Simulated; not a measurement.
# CdO: thermal expansion from first principles

Monteponite (CdO), cubic, space group Fm3̄m (No. 225); a = 4.690 Å. Computed with PBEsol phonons from the program in the quasi-harmonic approximation.

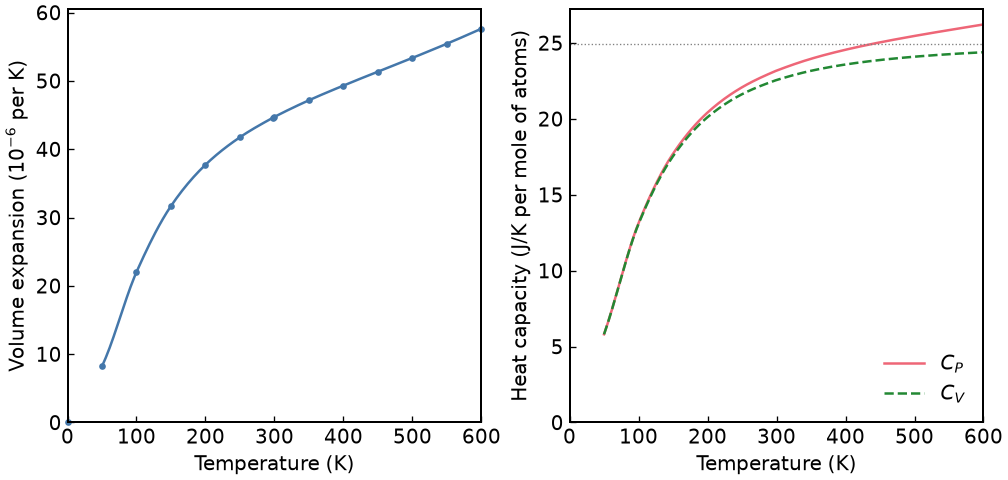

At 300 K the volume grows by 44.7 × 10⁻⁶ per kelvin, which is 14.9 × 10⁻⁶ for a length. At 600 K the heat capacity at constant pressure exceeds that at constant volume by 1.8 J/K per mole of atoms. These are quasi-harmonic values: phonons at several volumes, no other anharmonic effects.

Cost of the run (DFPT phonons and thermal expansion, PBEsol, CdO, 2 atoms, k-mesh 16×16×16, cutoff 487.2 eV, q-mesh 4×4×4): 31 min of wall time on 8 threads of Arm Neoverse V1, shared host.
